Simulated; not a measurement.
# The crystal structure of BaTiO₃

BaTiO₃ (space group P4mm, No. 99), with a = 3.926 Å and c = 3.975 Å. This is the relaxed structure, by LDA.

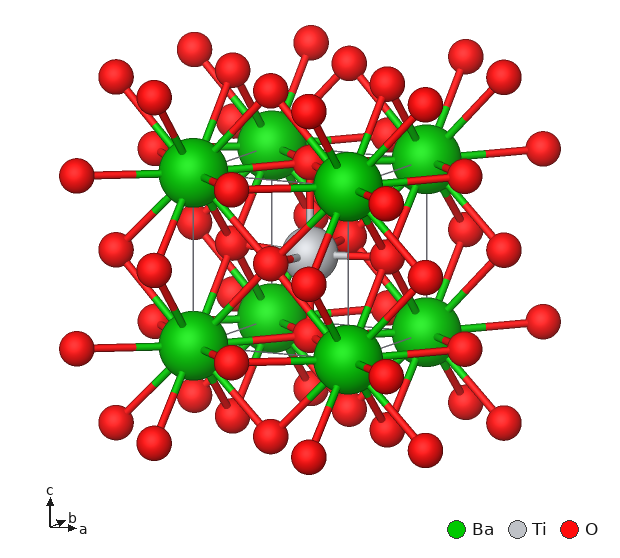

Atoms beyond the cell are drawn where they complete the neighbours of those inside.

**How many O atoms surround each Ba, and how are they arranged?** Twelve O, at the corners of a cuboctahedron, 2.75–2.84 Å away.

**How many O atoms surround each Ti, and how are they arranged?** Six O, at the corners of a distorted octahedron, five at 1.85–1.97 Å and one at 2.12 Å.

Measured cost: 10 s on 8 threads of Arm Neoverse V2, shared host (cell relaxation, LDA, BaTiO3, 5 atoms, k-mesh 6×6×6, cutoff 420 eV).
